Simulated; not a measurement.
**Y2AlSi2: from the listed structure to its properties**

Aim: for Y2AlSi2, find the equilibrium cell, compute bands, density of states and charges and compare with the cell as listed.

Method: DFT PBEsol, scalar-relativistic, plane waves, PAW.

## 1. The system as given

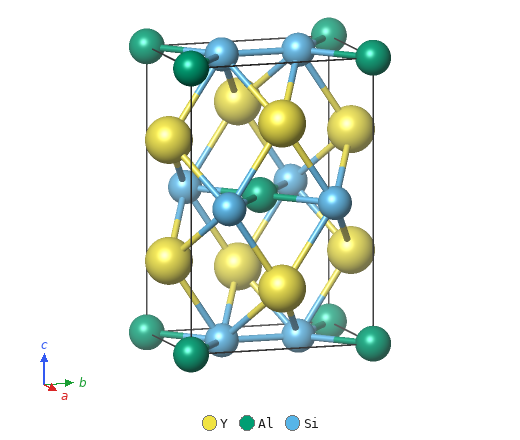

Start, viewed slightly off an axis; yttrium yellow, aluminium teal, silicon blue. Atoms on the faces are drawn again on the opposite ones. The cell drawn here is the conventional one.

As a file:

```
Y Al Si
1.0
    -2.02500    2.87400    4.33150
     2.02500   -2.87400    4.33150
     2.02500    2.87400   -4.33150
Y Al Si
2 1 2
Direct
  0.28855 0.78855 0.50000
  0.71145 0.21145 0.50000
  0.00000 0.00000 0.00000
  0.71020 0.50000 0.21020
  0.28980 0.50000 0.78980
```

Source of the structure: the Crystallography Open Database.

## 2. Probe: one point at the start

The input, input.yaml:

```yaml
crystal:
  lattice:
    - [-2.025, 2.874, 4.3315]
    - [2.025, -2.874, 4.3315]
    - [2.025, 2.874, -4.3315]
  atoms:
    - { symbol: "Y", position: [0.28855, 0.78855, 0.5] }
    - { symbol: "Y", position: [0.71145, 0.21145, 0.5] }
    - { symbol: Al, position: [0.0, 0.0, 0.0] }
    - { symbol: Si, position: [0.7102, 0.5, 0.2102] }
    - { symbol: Si, position: [0.2898, 0.5, 0.7898] }
basis:
  ecutwfc: 420
kpoints:
  mp_grid: { grid: [6, 6, 6] }
hamiltonian:
  xc: pbesol
scf:
  occupations: { method: gaussian, width: 0.1 }
output:
  forces: true
  stress: true
  eigenvalues: true
```

Started as:

```
$ dft run input.yaml --threads 1 --pin off --max-ram 2560MiB --backend cpu --events-out ev --progress --plain --runs-dir out
```

Output (excerpt; [...] marks lines left out):

```text
Warning: RAYON_NUM_THREADS=1 ignored (pool sized by the plan → 1); use --threads N
[...]
Pseudopotentials: kind: paw
Pseudopotential: Y, paw, valence charge 11, recommended cutoff 420 eV (normal), Y.paw
Pseudopotential: Al, paw, valence charge 3, recommended cutoff 420 eV (normal), Al.paw
Pseudopotential: Si, paw, valence charge 4, recommended cutoff 420 eV (normal), Si.paw
Functional definition: PBEsol
[...]
Crystal: 5 atoms, lattice volume = 100.835 Å³
Basis set: ecut = 420 eV, 1985 PW (Γ), exchange–correlation on 80×80×80 points (8 copies of the dense FFT grid, shifted against one another)
Bands: 22, of which v1, the nominal top of the filled ones, is band 17 counted from 1 (16 counted from 0)
Symmetry: 8 space group operations
Space group: Immm (ITA 71), of the structure as read, at distance tolerance 4.7e-5 Å
k-points: 46 of 216
[...]
SCF iter   1: F=—  HF=-9361.693423 eV  |F-HF|=—  |Δ(HF+E_count)|=         —  Δρ=2.40e-3  dr2=6.83e-3  ethr=1.77e-3  ⟨swp⟩=6.0  Hψ=5191  notcnv=0
[...]
SCF iter   6: F=-9361.691992 eV  HF=-9361.691992 eV  |F-HF|=3.43e-9  |Δ(HF+E_count)|=   2.04e-8  Δρ=1.59e-6  dr2=5.76e-9  ethr=3.01e-10  ⟨swp⟩=6.1  Hψ=4405  notcnv=0
[...]
SCF converged after 6 iterations
Free energy (F): -9361.691992 eV
[...]
E sigma→0 (E₀):  -9361.685428 eV
Entropy (-TS):   -0.013128 eV (-2.626 meV/atom)
Fermi energy:    9.994650 eV
[...]
--- Forces (eV/Å), atoms counted from 1 ---
  atom   1  Y      0.00000000     0.00000000     0.02635265
  atom   2  Y      0.00000000     0.00000000    -0.02635265
  atom   3  Al     0.00000000     0.00000000     0.00000000
  atom   4  Si     0.00000000     0.03843082     0.00000000
  atom   5  Si     0.00000000    -0.03843082     0.00000000
[...]
--- Stress (GPa, compression-positive) ---
       -1.509912       0.000000       0.000000
        0.000000      -1.156760       0.000000
        0.000000       0.000000      -1.160063
  P = ⅓ Tr σ = -1.2756 GPa (-12.756 kbar)
--- Band table (eV; the first three rows and the last of 46) ---
  k-point 0: bands = ["-31.8128", "-31.7555", "-12.0708", "-11.9642", "-11.8950", "-11.8707", "-11.7539", "-11.6865", "-0.2011", "3.5318", "5.0757", "7.4066", "7.7229", "8.6257", "8.9743", "9.4872", "9.5521", "11.4318", "13.0039", "13.3309", "13.3848", "13.5710"]
[...]
```

It took 6.8 s on 1 thread of Arm Neoverse V1, shared host; peak memory 0.41 GiB.

The probe gives pressure -1.3 GPa, largest force 0.04 eV/Å, gap on this mesh none (metal). By this gap the next run takes a mesh of 10×10×10.

## 3. The relaxation

input.yaml: that of step 2 with these lines changed.

```diff
@@ -14,3 +14,3 @@
 kpoints:
-  mp_grid: { grid: [6, 6, 6] }
+  mp_grid: { grid: [10, 10, 10] }
 hamiltonian:
@@ -23 +23,6 @@
   eigenvalues: true
+relax:
+  adjacent_minimum: "off"
+  f_tol: 0.005
+  max_steps: 80
+  cell: { stress_tol: 0.05 }
```

Started as:

```
$ dft run input.yaml --threads 1 --pin off --max-ram 2560MiB --backend cpu --events-out ev --progress --plain --runs-dir out
```

Output:

```text
Warning: RAYON_NUM_THREADS=1 ignored (pool sized by the plan → 1); use --threads N
Engine: dft, aarch64-unknown-linux-gnu
[... 5 set-up lines as earlier in the session ...]
  exchange = pbesol_x
  correlation = pbesol_c
Crystal: 5 atoms, lattice volume = 100.835 Å³
Basis set: ecut = 420 eV, 1985 PW (Γ), exchange–correlation on 80×80×80 points (8 copies of the dense FFT grid, shifted against one another)
Bands: 22, of which v1, the nominal top of the filled ones, is band 17 counted from 1 (16 counted from 0)
[... 2 set-up lines as earlier in the session ...]
k-points: 171 of 1000
Non-local potential: Y, projectors of the file, l = 0: 3, l = 1: 2, l = 2: 2, l = 3: 1
Non-local potential: Al, projectors of the file, l = 0: 2, l = 1: 2, l = 2: 1
Non-local potential: Si, projectors of the file, l = 0: 2, l = 1: 2, l = 2: 2
PAW form: soft (Blöchl's): semilocal exchange-correlation on the pseudo side does not see the compensation charge
PAW frozen core: Y, regenerated for the run's functional, and the local potential with it (the file was generated under x = pbe(κ = 0.804, μ = 0.2195149727645171), c = pbe(β = 0.06672455060314922))
PAW frozen core: Al, regenerated for the run's functional, and the local potential with it (the file was generated under x = pbe(κ = 0.804, μ = 0.2195149727645171), c = pbe(β = 0.06672455060314922))
PAW frozen core: Si, regenerated for the run's functional, and the local potential with it (the file was generated under x = pbe(κ = 0.804, μ = 0.2195149727645171), c = pbe(β = 0.06672455060314922))
PAW one-centre angular grid: Y, 590 points (default); XC on 64 Gauss nodes
PAW one-centre angular grid: Al, 110 points (default); XC on 64 Gauss nodes
PAW one-centre angular grid: Si, 110 points (default); XC on 64 Gauss nodes
Initial density: superposition of atomic densities (neutral atoms: chi_scale 0, normalization atom), corrected by the library's trained network
Initial wavefunctions: pseudopotential atomic-orbital guess
Functional: x = pbesol(κ = 0.804, μ = 0.12345679012345678), c = pbesol(β = 0.046)
SCF iter   1: F=—  HF=-9361.681243 eV  |F-HF|=—  |Δ(HF+E_count)|=         —  Δρ=2.63e-3  dr2=1.23e-2  ethr=1.77e-3  ⟨swp⟩=6.0  Hψ=19496  notcnv=0
preconditioner: auto → Kerker (q_TF=auto, 2.265 Å⁻¹)  [metal: Δε(μ)=0.006 eV  Ē_g=5.929 eV  σ=0.100 eV  W_gap=0.03  n_scr=16 (ndim 8)  ℏωp=15.2 eV  f_vac=0.000  D(μ)=2.36/eV (n_scr^D=14)]
SCF iter   2: F=—  HF=-9361.679043 eV  |F-HF|=—  |Δ(HF+E_count)|=   2.20e-3  Δρ=1.55e-3  dr2=4.03e-3  ethr=3.72e-5  ⟨swp⟩=1.4  Hψ=5786  notcnv=0
SCF iter   3: F=—  HF=-9361.678343 eV  |F-HF|=—  |Δ(HF+E_count)|=   7.01e-4  Δρ=2.07e-4  dr2=8.39e-5  ethr=1.22e-5  ⟨swp⟩=2.0  Hψ=4667  notcnv=0
SCF iter   4: F=—  HF=-9361.678325 eV  |F-HF|=—  |Δ(HF+E_count)|=   1.71e-5  Δρ=5.37e-5  dr2=3.56e-6  ethr=2.54e-7  ⟨swp⟩=2.0  Hψ=4823  notcnv=0
SCF iter   5: F=—  HF=-9361.678325 eV  |F-HF|=—  |Δ(HF+E_count)|=   6.63e-7  Δρ=9.87e-6  dr2=1.45e-7  ethr=1.08e-8  ⟨swp⟩=2.3  Hψ=5237  notcnv=0
SCF iter   6: F=-9361.678325 eV  HF=-9361.678325 eV  |F-HF|=2.24e-9  |Δ(HF+E_count)|=   2.91e-8  Δρ=1.65e-6  dr2=4.77e-9  ethr=3.03e-10  ⟨swp⟩=8.4  Hψ=15355  notcnv=0
SCF 1 converged in 6 iterations: F = -9361.678325 eV  dr2 = 4.77e-9
relax step   1: F+E_penalty+E_count = -9361.67832474 eV  Δ(F+E_penalty+E_count) = +0.000e0 eV  max|allowed force component| = 4.077e-2 eV/Å  Δτ_max = 0.0000 Å  P = -1.362 GPa  Ω = 100.835 Å³  (6 SCF iters, dr2 threshold 1.00e-7 eV, accepted)
Crystal: 5 atoms, lattice volume = 98.549 Å³
Basis set: ecut = 420 eV, 1937 PW (Γ), exchange–correlation on 80×80×80 points (8 copies of the dense FFT grid, shifted against one another)
Initial density: handed on by an earlier stage of this run
Initial wavefunctions: those handed on with the density
iter 1 solved again at ethr=7.48e-6 eV; its pass at ethr=3.10e-3 eV (dr2=2.47e-3 eV) is discarded
SCF iter   1: F=—  HF=-9361.686559 eV  |F-HF|=—  |Δ(HF+E_count)|=         —  Δρ=1.13e-3  dr2=2.67e-3  ethr=7.48e-6  ⟨swp⟩=1.6  Hψ=23155  notcnv=0
preconditioner: auto → Kerker (q_TF=auto, 2.274 Å⁻¹)  [metal: Δε(μ)=0.012 eV  Ē_g=6.019 eV  σ=0.100 eV  W_gap=0.07  n_scr=16 (ndim 8)  ℏωp=15.4 eV  f_vac=0.000  D(μ)=2.38/eV (n_scr^D=14)]
SCF iter   2: F=—  HF=-9361.686027 eV  |F-HF|=—  |Δ(HF+E_count)|=   5.32e-4  Δρ=6.81e-4  dr2=9.82e-4  ethr=7.48e-6  ⟨swp⟩=1.0  Hψ=3765  notcnv=0
SCF iter   3: F=—  HF=-9361.685716 eV  |F-HF|=—  |Δ(HF+E_count)|=   3.11e-4  Δρ=7.57e-5  dr2=6.02e-6  ethr=2.98e-6  ⟨swp⟩=2.0  Hψ=4951  notcnv=0
SCF iter   4: F=—  HF=-9361.685722 eV  |F-HF|=—  |Δ(HF+E_count)|=   6.03e-6  Δρ=1.35e-5  dr2=2.36e-7  ethr=1.52e-9  ⟨swp⟩=7.0  Hψ=18218  notcnv=0
SCF iter   5: F=-9361.685722 eV  HF=-9361.685722 eV  |F-HF|=4.57e-9  |Δ(HF+E_count)|=   5.86e-8  Δρ=2.79e-6  dr2=1.15e-8  ethr=7.15e-10  ⟨swp⟩=2.3  Hψ=12391  notcnv=0
SCF 2 converged in 5 iterations: F = -9361.685722 eV  dr2 = 1.15e-8
relax step   2: F+E_penalty+E_count = -9361.68572173 eV  Δ(F+E_penalty+E_count) = -7.397e-3 eV  max|allowed force component| = 4.924e-2 eV/Å  Δτ_max = 0.0147 Å  P = +0.699 GPa  Ω = 98.549 Å³  energy of the carried Pulay correction = +3.061e-4 eV  (5 SCF iters, dr2 threshold 5.00e-7 eV, accepted)
Crystal: 5 atoms, lattice volume = 99.198 Å³
Basis set: ecut = 420 eV, 1945 PW (Γ), exchange–correlation on 80×80×80 points (8 copies of the dense FFT grid, shifted against one another)
iter 1 solved again at ethr=1.61e-6 eV; its pass at ethr=3.10e-3 eV (dr2=5.30e-4 eV) is discarded
SCF iter   1: F=—  HF=-9361.688921 eV  |F-HF|=—  |Δ(HF+E_count)|=         —  Δρ=5.29e-4  dr2=6.34e-4  ethr=1.61e-6  ⟨swp⟩=2.4  Hψ=22834  notcnv=0
preconditioner: auto → Kerker (q_TF=auto, 2.271 Å⁻¹)  [metal: Δε(μ)=0.014 eV  Ē_g=6.007 eV  σ=0.100 eV  W_gap=0.08  n_scr=16 (ndim 8)  ℏωp=15.4 eV  f_vac=0.000  D(μ)=2.36/eV (n_scr^D=14)]
SCF iter   2: F=—  HF=-9361.688801 eV  |F-HF|=—  |Δ(HF+E_count)|=   1.20e-4  Δρ=3.08e-4  dr2=2.16e-4  ethr=1.61e-6  ⟨swp⟩=1.1  Hψ=3786  notcnv=0
SCF iter   3: F=—  HF=-9361.688736 eV  |F-HF|=—  |Δ(HF+E_count)|=   6.45e-5  Δρ=4.12e-5  dr2=4.14e-6  ethr=6.55e-7  ⟨swp⟩=2.0  Hψ=4799  notcnv=0
SCF iter   4: F=-9361.688734 eV  HF=-9361.688734 eV  |F-HF|=7.38e-8  |Δ(HF+E_count)|=   1.87e-6  Δρ=1.13e-5  dr2=1.59e-7  ethr=1.52e-9  ⟨swp⟩=6.5  Hψ=16341  notcnv=0
the search or the solves at the SCF's close seem to have found levels that the self-consistency loop had missed (the run counts 1). By its estimate they hold under 1e-12 electrons; where the run keeps them, the occupations were computed again with them
SCF 3 converged in 4 iterations: F = -9361.688734 eV  dr2 = 1.59e-7
relax step   3: F+E_penalty+E_count = -9361.68873441 eV  Δ(F+E_penalty+E_count) = -3.013e-3 eV  max|allowed force component| = 3.328e-2 eV/Å  Δτ_max = 0.0064 Å  P = +0.028 GPa  Ω = 99.198 Å³  energy of the carried Pulay correction = +2.184e-4 eV  (4 SCF iters, dr2 threshold 5.00e-7 eV, accepted)
Crystal: 5 atoms, lattice volume = 99.279 Å³
iter 1 solved again at ethr=4.55e-7 eV; its pass at ethr=3.10e-3 eV (dr2=1.50e-4 eV) is discarded
SCF iter   1: F=—  HF=-9361.688895 eV  |F-HF|=—  |Δ(HF+E_count)|=         —  Δρ=2.17e-4  dr2=1.57e-4  ethr=4.55e-7  ⟨swp⟩=2.0  Hψ=22101  notcnv=0
preconditioner: auto → Kerker (q_TF=auto, 2.271 Å⁻¹)  [metal: Δε(μ)=0.005 eV  Ē_g=6.003 eV  σ=0.100 eV  W_gap=0.03  n_scr=16 (ndim 8)  ℏωp=15.4 eV  f_vac=0.000  D(μ)=2.39/eV (n_scr^D=14)]
SCF iter   2: F=—  HF=-9361.688866 eV  |F-HF|=—  |Δ(HF+E_count)|=   2.87e-5  Δρ=1.21e-4  dr2=5.05e-5  ethr=4.55e-7  ⟨swp⟩=1.1  Hψ=3773  notcnv=0
SCF iter   3: F=—  HF=-9361.688856 eV  |F-HF|=—  |Δ(HF+E_count)|=   1.01e-5  Δρ=1.78e-5  dr2=1.04e-6  ethr=1.53e-7  ⟨swp⟩=2.0  Hψ=4908  notcnv=0
SCF iter   4: F=-9361.688856 eV  HF=-9361.688856 eV  |F-HF|=2.98e-8  |Δ(HF+E_count)|=   4.08e-7  Δρ=5.16e-6  dr2=4.53e-8  ethr=2.10e-10  ⟨swp⟩=3.2  Hψ=14594  notcnv=0
SCF 4 converged in 4 iterations: F = -9361.688856 eV  dr2 = 4.53e-8
relax step   4: F+E_penalty+E_count = -9361.68885573 eV  Δ(F+E_penalty+E_count) = -1.213e-4 eV  max|allowed force component| = 7.316e-3 eV/Å  Δτ_max = 0.0035 Å  P = -0.048 GPa  Ω = 99.279 Å³  energy of the carried Pulay correction = +2.075e-4 eV  (4 SCF iters, dr2 threshold 6.92e-8 eV, accepted)
Crystal: 5 atoms, lattice volume = 99.231 Å³
iter 1 solved again at ethr=4.16e-9 eV; its pass at ethr=3.10e-3 eV (dr2=1.37e-6 eV) is discarded
SCF iter   1: F=—  HF=-9361.688871 eV  |F-HF|=—  |Δ(HF+E_count)|=         —  Δρ=3.38e-5  dr2=1.77e-6  ethr=4.16e-9  ⟨swp⟩=2.4  Hψ=22570  notcnv=0
preconditioner: auto → Kerker (q_TF=auto, 2.271 Å⁻¹)  [metal: Δε(μ)=0.002 eV  Ē_g=6.005 eV  σ=0.100 eV  W_gap=0.01  n_scr=16 (ndim 8)  ℏωp=15.4 eV  f_vac=0.000  D(μ)=2.39/eV (n_scr^D=14)]
SCF iter   2: F=—  HF=-9361.688878 eV  |F-HF|=—  |Δ(HF+E_count)|=   6.27e-6  Δρ=2.02e-5  dr2=6.29e-7  ethr=4.16e-9  ⟨swp⟩=1.1  Hψ=3772  notcnv=0
SCF iter   3: F=-9361.688877 eV  HF=-9361.688877 eV  |F-HF|=3.81e-9  |Δ(HF+E_count)|=   2.01e-7  Δρ=2.20e-6  dr2=7.28e-9  ethr=3.46e-11  ⟨swp⟩=3.6  Hψ=15305  notcnv=0
SCF 5 converged in 3 iterations: F = -9361.688877 eV  dr2 = 7.28e-9
relax step   5: F+E_penalty+E_count = -9361.68887742 eV  Δ(F+E_penalty+E_count) = -2.170e-5 eV  max|allowed force component| = 1.152e-3 eV/Å  Δτ_max = 0.0005 Å  P = -0.002 GPa  Ω = 99.231 Å³  energy of the carried Pulay correction = +2.140e-4 eV  (3 SCF iters, dr2 threshold 1.14e-8 eV, accepted)
Initial wavefunctions: pseudopotential atomic-orbital guess (no wavefunctions were taken with the density)
iter 1 solved again at ethr=1.62e-7 eV; its pass at ethr=3.10e-3 eV (dr2=5.35e-5 eV) is discarded
SCF iter   1: F=—  HF=-9361.688689 eV  |F-HF|=—  |Δ(HF+E_count)|=         —  Δρ=9.80e-6  dr2=1.61e-8  ethr=1.62e-7  ⟨swp⟩=3.0  Hψ=29722  notcnv=0
eigensolver tolerance schedule: the retry pair's looser diagonalisation over-reported the residual by 3314.63 of it (diagonalisation noise at 0.21 of the residual, at the tolerance the schedule requests for it); recorded, not acted on — ethr = c·dr2/N_el stays at c = 1.0e-1
SCF iter   2: F=—  HF=-9361.688695 eV  |F-HF|=—  |Δ(HF+E_count)|=   6.51e-6  Δρ=5.20e-6  dr2=5.57e-9  ethr=4.89e-11  ⟨swp⟩=2.3  Hψ=6689  notcnv=0
SCF iter   3: F=—  HF=-9361.688695 eV  |F-HF|=—  |Δ(HF+E_count)|=   8.70e-9  Δρ=3.79e-7  dr2=1.38e-10  ethr=1.69e-11  ⟨swp⟩=2.0  Hψ=4821  notcnv=0
SCF iter   4: F=-9361.688695 eV  HF=-9361.688695 eV  |F-HF|=9.09e-12  |Δ(HF+E_count)|=  2.36e-11  Δρ=1.03e-7  dr2=1.14e-11  ethr=1.00e-12  ⟨swp⟩=5.2  Hψ=14069  notcnv=0
SCF 6 converged in 4 iterations: F = -9361.688695 eV  dr2 = 1.14e-11
relax step   6: F+E_penalty+E_count = -9361.68869527 eV  Δ(F+E_penalty+E_count) = +1.821e-4 eV  max|allowed force component| = 9.931e-4 eV/Å  Δτ_max = 0.0000 Å  P = -0.005 GPa  Ω = 99.231 Å³  stress off target by 8.72e-3 GPa  SCF on the basis re-selected at this cell (its energy is not comparable with the rows above)  (4 SCF iters)
basis re-selected at this cell: Δ(F+E_penalty+E_count) = +1.821e-4 eV, ΔP = -0.003 GPa vs the last step (what re-selecting the basis moved, of the pressure what is left beyond the Pulay correction that the steps carried, after the strain that the cell walked since its last selection, with what the two solves' SCF thresholds leave and, on support functions, any second-order correction that the steps lacked; it is no measure of the basis error at this ecutwfc). This SCF's stress stands 8.72e-3 GPa from its target on what of the cell is left free (relax.cell.stress_tol is 5.00e-2 GPa) and its largest allowed force component is 9.93e-4 eV/Å (relax.f_tol is 5.00e-3 eV/Å): within both
SCF converged after 4 iterations
Free energy (F): -9361.688695 eV
Harris-Foulkes:  -9361.688695 eV  (|F-HF|=9.09e-12)
Internal energy: -9361.676763 eV  (E = F + TS)
E sigma→0 (E₀):  -9361.682729 eV
Entropy (-TS):   -0.011933 eV (-2.387 meV/atom)
Fermi energy:    10.216478 eV
--- Per-component energies (eV) ---
  E_band       = -154.363779
  E_kinetic    = 720.126045
  E_local      = -1223.222687  (includes V_loc(G=0)·N_el)
  E_nonlocal   = 164.648208
  E_hartree    = 413.373344
  E_xc         = -496.511641
  E_vxc        = -524.917851  (∫ρ·V_xc dr)
  E_paw        = -6999.511467  (= ΣΔE_a)
  E_vpaw       = -117.744198  (= ΣTr[D̂ρ^β])
  E_aug_tail   = 0.000015  (compensation charges beyond the density's cutoff)
  E_ewald      = -1940.958386
  E_core_change = 0.379806  (= ΣΔE_core)
  E_smearing   = -0.011933  (= −TS)
  E_closure    = -0.000000  (closes the sum)
  Σ components = -9361.688695   (vs F -9361.688695, Δ=0.00e0)
--- Forces (eV/Å), atoms counted from 1 ---
  atom   1  Y      0.00000000     0.00000000     0.00048502
  atom   2  Y      0.00000000     0.00000000    -0.00048502
  atom   3  Al     0.00000000     0.00000000    -0.00000000
  atom   4  Si     0.00000000    -0.00099307     0.00000000
  atom   5  Si     0.00000000     0.00099307     0.00000000
  max |Σ_I F_I| component: 7.89e-31 eV/Å
--- Stress (GPa, compression-positive) ---
       -0.007700       0.000000       0.000000
        0.000000      -0.008720       0.000000
        0.000000       0.000000       0.002716
  P = ⅓ Tr σ = -0.0046 GPa (-0.046 kbar)
--- Band table (eV; the first three rows and the last of 171) ---
  k-point 0: bands = ["-31.5507", "-31.4870", "-11.8316", "-11.7171", "-11.6398", "-11.6164", "-11.4834", "-11.4220", "-0.1166", "3.7409", "5.2155", "7.4874", "7.8681", "8.7656", "9.1522", "9.6453", "9.8327", "11.5355", "13.4392", "13.4935", "13.6215", "13.8255"]
  k-point 1: bands = ["-31.5476", "-31.4890", "-11.8141", "-11.7213", "-11.6482", "-11.6030", "-11.5092", "-11.4366", "0.0168", "3.5244", "5.4674", "7.2683", "7.9082", "8.7478", "9.2994", "9.4015", "9.7839", "11.8111", "12.7638", "13.2656", "13.3238", "14.1314"]
  k-point 2: bands = ["-31.5397", "-31.4944", "-11.7864", "-11.7334", "-11.6458", "-11.5958", "-11.5731", "-11.4528", "0.3972", "3.1456", "5.7330", "7.1267", "8.0049", "8.4133", "8.6935", "9.6077", "9.7863", "12.0712", "12.6864", "12.8716", "13.4963", "13.9968"]
  k-point 170: bands = ["-31.5397", "-31.4975", "-11.8612", "-11.8189", "-11.6632", "-11.5509", "-11.4626", "-11.4029", "0.8134", "4.2872", "4.2914", "5.3654", "8.4393", "8.8995", "9.1744", "11.1874", "11.2901", "11.3422", "11.8041", "12.0688", "12.2292", "12.9285"]
--- Relaxed structure (5 steps of the walk, 5 accepted, 1 SCFs on fresh bases) ---
  F+E_penalty+E_count = -9361.68869527 eV   max|allowed force component| = 9.931e-4 eV/Å   (the final SCF, on the basis selected at the relaxed cell)
  cell:  # Å, volume = 99.2305 Å³
    - [-2.0236853766952985, 2.8322406530865103, 4.328248565307689]
    - [2.0236853766952985, -2.8322406530865103, 4.328248565307689]
    - [2.0236853766952985, 2.8322406530865103, -4.328248565307689]
  atoms:
    - { symbol: Y, position: [0.28987154608300286, 0.7898715460830029, 0.49999999999999994] }
    - { symbol: Y, position: [0.7101284539169972, 0.2101284539169971, 0.5000000000000001] }
    - { symbol: Al, position: [-6.848523329949717e-20, -1.0012256008177328e-20, -5.84729772913198e-20] }
    - { symbol: Si, position: [0.7112310490500794, 0.5000000000000001, 0.21123104905007925] }
    - { symbol: Si, position: [0.28876895094992083, 0.5, 0.7887689509499207] }
```

Run time: 2.4 min. Hardware: 1 thread of Arm Neoverse V1, shared host; peak memory 0.61 GiB.

The steps of the relaxation:

```csv
step,energy from step 1 (eV/cell),largest force component (eV/Å),pressure (GPa),volume (Å³)
1,0.0000,0.0408,-1.36,100.83
2,-0.0074,0.0492,0.70,98.55
3,-0.0104,0.0333,0.03,99.20
4,-0.0105,0.0073,-0.05,99.28
5,-0.0106,0.0012,0.00,99.23
6,-0.0104,0.0010,0.00,99.23
```

Step 1 is the start. Step 6 repeats the geometry before it on a plane-wave basis chosen anew for that cell, so its energy need not be comparable with the rows above.

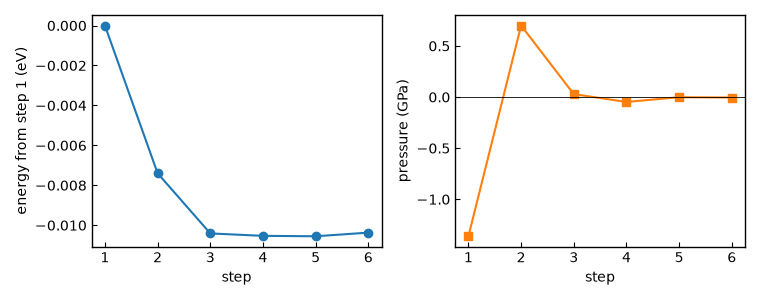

Energy and pressure along the relaxation.

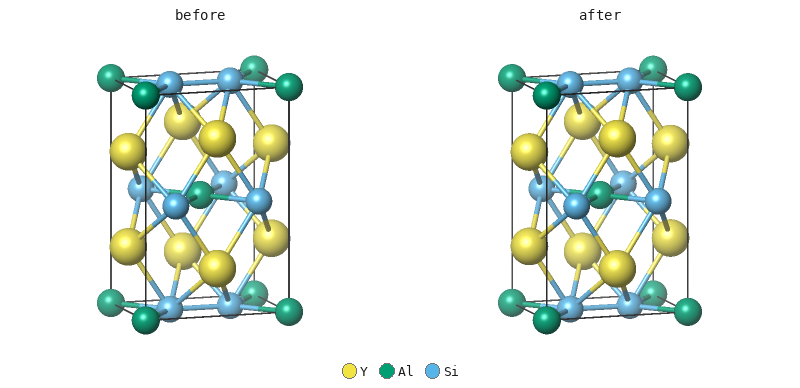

Before and after, at one scale. The change is too small to see at this scale.

Lengths and angles in the start's conventional setting:

|  | before | after | change |
| --- | --- | --- | --- |
| a (Å) | 4.050 | 4.047 | -0.1 % |
| b (Å) | 5.748 | 5.664 | -1.5 % |
| c (Å) | 8.663 | 8.656 | -0.1 % |
| volume (Å³/atom) | 20.17 | 19.85 | -1.6 % |
| shortest distance (Å) | 2.416 | 2.393 | -1.0 % |
| space group (0.01 Å) | Immm | Immm | same |

The run keeps the 8 symmetry operations of the start, so it could not have lowered the symmetry.

[end of part 1 of 2]
